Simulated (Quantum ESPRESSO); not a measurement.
# How the functional moves the magnetism of MnS (Browneite), part 3 of 3

How much do the magnetic results of MnS (Browneite) hang on the functional?

Quantum ESPRESSO 7.5; LDA with U = 4 eV on Mn d (ortho-atomic projectors); plane waves with GBRV 1.5 LDA potentials, no spin-orbit coupling (settings of the first rung).

So far, largest spin moment in the atom's sphere (μB): step 2 (rung 1, start ferro +, LDA GBRV, Quantum ESPRESSO) 4.33; step 8 (rung 4, start ferro +, GBRV PBE, Quantum ESPRESSO) 4.36; step 9 (rung 4, start antiferro q=(0,1/2,1/2) +-, GBRV PBE, Quantum ESPRESSO) 4.29; step 10 (rung 5, start ferro +, revPBE GBRV PBE, Quantum ESPRESSO) 4.37; step 11 (rung 5, start antiferro q=(0,1/2,1/2) +-, revPBE GBRV PBE, Quantum ESPRESSO) 4.30.

### Step 12. Rung 6, start ferro +

Level of this step: RPBE with U = 4 eV on Mn d (ortho-atomic projectors); plane waves with GBRV 1.5 PBE potentials, no spin-orbit coupling (Quantum ESPRESSO).

The input, pw.in:

```
&CONTROL
  calculation = 'scf'
  prefix = 'pwscf'
  outdir = './tmp'
  pseudo_dir = './pseudo'
  disk_io = 'nowf'
/
&SYSTEM
  ibrav = 0
  nat = 2
  ntyp = 2
  ecutwfc = 40
  ecutrho = 280
  nbnd = 19
  input_dft = 'rpbe'
  occupations = 'smearing'
  smearing = 'fd'
  degauss = 0.00367493
  nspin = 2
  starting_magnetization(1) = 0.3
  starting_magnetization(2) = 0
/
&ELECTRONS
  conv_thr = 4d-09
  electron_maxstep = 150
  mixing_beta = 0.3
/
ATOMIC_SPECIES
Mn     54.9380 mn_pbe_v1.5.uspp.F.UPF
S      32.0600 s_pbe_v1.4.uspp.F.UPF
CELL_PARAMETERS angstrom
   0.0000000000    2.8000000000    2.8000000000
   2.8000000000    0.0000000000    2.8000000000
   2.8000000000    2.8000000000    0.0000000000
ATOMIC_POSITIONS crystal
Mn      0.0000000000    0.0000000000    0.0000000000
S       0.2500000000    0.2500000000    0.2500000000
K_POINTS automatic
6 6 6 0 0 0
HUBBARD {ortho-atomic}
U Mn-3d 4.0000
```

Launch:

```bash
$ OMP_NUM_THREADS=1 mpirun -n 2 pw.x -nk 2 -in pw.in > pw.out
```

Output:

```text
     [... lines left out ...]
Program PWSCF v.7.5 starts
     [... lines left out ...]
     number of atoms/cell      =            2
     [... lines left out ...]
     number of electrons       =        21.00
     number of Kohn-Sham states=           19
     kinetic-energy cutoff     =      40.0000  Ry
     charge density cutoff     =     280.0000  Ry
     scf convergence threshold =      4.0E-09
     [... lines left out ...]
     24 Sym. Ops. (no inversion) found
     [... lines left out ...]
     number of k points=    16  Fermi-Dirac smearing, width (Ry)=  0.0037
     [... lines left out ...]
     iteration # 10     ecut=    40.00 Ry     beta= 0.30
     [... lines left out ...]
     Magnetic moment per site  (integrated on atomic sphere of radius R)
     atom   1 (R=0.253)  charge= 12.9043  magn=  4.3742
     atom   2 (R=0.253)  charge=  4.2726  magn=  0.0406
     [... lines left out ...]
     Tr[ns(  1)] (up, down, total) =   4.95916  0.25677  5.21592
     [... lines left out ...]
     the Fermi energy is     7.9775 ev
!    total energy              =    -235.43007539 Ry
     estimated scf accuracy    <          2.0E-09 Ry
     smearing contrib. (-TS)   =      -0.00000000 Ry
     [... lines left out ...]
     total magnetization       =     5.00 Bohr mag/cell
     absolute magnetization    =     5.00 Bohr mag/cell
     convergence has been achieved in  10 iterations
```

Run time: 9.7 s. Hardware: 2 MPI ranks of Intel Xeon 6975P-C (Granite Rapids), shared host; peak memory 0.22 GiB.

Numbers from this step:

```yaml
magnetization: 5 μB
final_state: ferromagnetic
largest_moment: 4.374 μB
```

### Step 13. Rung 6, start antiferro q=(0,1/2,1/2) +-

The input, pw.in:

```
&CONTROL
  calculation = 'scf'
  prefix = 'pwscf'
  outdir = './tmp'
  pseudo_dir = './pseudo'
  disk_io = 'nowf'
/
&SYSTEM
  ibrav = 0
  nat = 4
  ntyp = 3
  ecutwfc = 40
  ecutrho = 280
  nbnd = 30
  input_dft = 'rpbe'
  occupations = 'smearing'
  smearing = 'fd'
  degauss = 0.00367493
  nspin = 2
  starting_magnetization(1) = 0.3
  starting_magnetization(2) = -0.3
  starting_magnetization(3) = 0
/
&ELECTRONS
  conv_thr = 8d-09
  electron_maxstep = 150
  mixing_beta = 0.3
/
ATOMIC_SPECIES
Mn1    54.9380 mn_pbe_v1.5.uspp.F.UPF
Mn2    54.9380 mn_pbe_v1.5.uspp.F.UPF
S      32.0600 s_pbe_v1.4.uspp.F.UPF
CELL_PARAMETERS angstrom
   0.0000000000    2.8000000000    2.8000000000
   5.6000000000    0.0000000000    5.6000000000
   5.6000000000    2.8000000000    2.8000000000
ATOMIC_POSITIONS crystal
Mn1     0.0000000000    0.0000000000    0.0000000000
Mn2     0.0000000000    0.5000000000    0.0000000000
S       0.2500000000    0.0000000000    0.2500000000
S       0.2500000000    0.5000000000    0.2500000000
K_POINTS automatic
6 3 6 0 0 0
HUBBARD {ortho-atomic}
U Mn1-3d 4.0000
U Mn2-3d 4.0000
```

Output:

```text
     [... lines left out ...]
Program PWSCF v.7.5 starts
     [... lines left out ...]
     number of atoms/cell      =            4
     [... lines left out ...]
     number of electrons       =        42.00
     number of Kohn-Sham states=           30
     kinetic-energy cutoff     =      40.0000  Ry
     charge density cutoff     =     280.0000  Ry
     scf convergence threshold =      8.0E-09
     [... lines left out ...]
      8 Sym. Ops. (no inversion) found
     [... lines left out ...]
     number of k points=    20  Fermi-Dirac smearing, width (Ry)=  0.0037
     [... lines left out ...]
     iteration # 13     ecut=    40.00 Ry     beta= 0.30
     [... lines left out ...]
     Magnetic moment per site  (integrated on atomic sphere of radius R)
     atom   1 (R=0.253)  charge= 12.9094  magn=  4.3070
     atom   2 (R=0.253)  charge= 12.9094  magn= -4.3070
     atom   3 (R=0.253)  charge=  4.2644  magn=  0.0000
     atom   4 (R=0.253)  charge=  4.2644  magn= -0.0000
     [... lines left out ...]
     Tr[ns(  1)] (up, down, total) =   4.94962  0.30081  5.25042
     [... lines left out ...]
     Tr[ns(  2)] (up, down, total) =   0.30081  4.94962  5.25042
     [... lines left out ...]
     the Fermi energy is     7.8536 ev
!    total energy              =    -470.87454552 Ry
     estimated scf accuracy    <          3.8E-09 Ry
     smearing contrib. (-TS)   =      -0.00000000 Ry
     [... lines left out ...]
     total magnetization       =    -0.00 Bohr mag/cell
     absolute magnetization    =     9.70 Bohr mag/cell
     convergence has been achieved in  13 iterations
```

Elapsed: 72 s, on 2 MPI ranks; peak memory 0.4 GiB.

This step gave:

```
magnetization  : 0 μB
final state    : antiferromagnetic
largest moment : 4.307 μB
```

### Step 14. An input with a fault

One input was spoiled on purpose, to see how the program answers.

The input, pw.in:

```
&CONTROL
  calculation = 'scf'
  prefix = 'pwscf'
  outdir = './tmp'
  pseudo_dir = './pseudo'
  disk_io = 'nowf'
/
&SYSTEM
  ibrav = 0
  nat = 2
  ntyp = 2
  ecutwfc = 40
  ecutrho = 280
  nbnd = 19
  occupations = 'smearing'
  smearing = 'fd'
  degauss = 0.00367493
  nspin = 2
  tot_magnetization = 400
  starting_magnetization(1) = 0.3
  starting_magnetization(2) = 0
/
&ELECTRONS
  conv_thr = 4d-09
  electron_maxstep = 75
  mixing_beta = 0.3
/
ATOMIC_SPECIES
Mn     54.9380 mn_lda_v1.5.uspp.F.UPF
S      32.0600 s_lda_v1.4.uspp.F.UPF
CELL_PARAMETERS angstrom
   0.0000000000    2.8000000000    2.8000000000
   2.8000000000    0.0000000000    2.8000000000
   2.8000000000    2.8000000000    0.0000000000
ATOMIC_POSITIONS crystal
Mn      0.0000000000    0.0000000000    0.0000000000
S       0.2500000000    0.2500000000    0.2500000000
K_POINTS automatic
6 6 6 0 0 0
HUBBARD {ortho-atomic}
U Mn-3d 4.0000
```

Output:

```text
     [... lines left out ...]
Program PWSCF v.7.5 starts
     [... lines left out ...]
     Error in routine setup (1):
     too few spin up bands
 %%%%%%%%%%%%%%%%%%%%%%%%%%%%%%%%%%%%%%%%%%%%%%%%%%%%%%%%%%%%%%%%%%%%%%%%%%%%%%
     stopping ...
```

Run time: 0.8 s. Hardware: 2 MPI ranks; peak memory 0.05 GiB.

The input was rejected at the start.

The program's message: “setup (1): too few spin up bands”

The fault put into the input: tot_magnetization larger than the electron count.

### Step 15. The rungs together

Ladder, by row:

```csv
rung,functional,potentials,state from the first start,state from the second start,second less first (meV a seeded atom),"moment, first (μB)","moment, second (μB)",CPU time (s)
1,LDA,GBRV 1.5 LDA,ferromagnetic,antiferromagnetic,-113.4,4.332,4.251,146.2
2,PBEsol,GBRV 1.5 PBEsol,ferromagnetic,antiferromagnetic,-100.3,4.356,4.284,166
3,PBE,GBRV 1.5 PBE,ferromagnetic,antiferromagnetic,-104.2,4.364,4.293,165.1
4,WC,GBRV 1.5 PBE,ferromagnetic,antiferromagnetic,-99.85,4.358,4.286,162.2
5,revPBE,GBRV 1.5 PBE,ferromagnetic,antiferromagnetic,-98.33,4.372,4.304,155.3
6,RPBE,GBRV 1.5 PBE,ferromagnetic,antiferromagnetic,-97.93,4.374,4.307,161.7
```

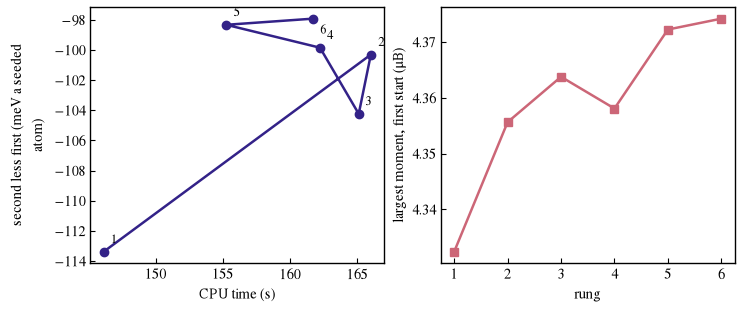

Result against cost, rungs numbered as in the table, and the moment by rung.

### Step 16. Results

| Item | Value |
| --- | --- |
| range of the largest moment, first start | 4.33 to 4.37 μB; second start 4.25 to 4.31 μB |
| range of CPU time | 2.4 min to 2.8 min |
| range of the energy difference | -113 to -97.9 meV a seeded atom |

**Reading.** For the first start the functionals give moments from 4.33 to 4.37 μB; all use the same cell, so differences in their own lattice constants don't enter. Rungs 4, 5 and 6 use pseudopotentials made with another functional.

[Logs and program files are shortened in this print: banners, set-up blocks, solver, clock and traceback lines can be left out without a mark of their own.]

[Logs are printed without paths, hosts, clocks, repeated set-up lines and the standing remarks that a program may print on its own settings, such as how far it seeks lower states.]

[Hosts, paths, dates, database ids (printed as entryN), source tags and the programs' standing remarks are cut or masked in the printed files.]

[Where a cell is said to come from a database of computed structures, the database is the Materials Project.]
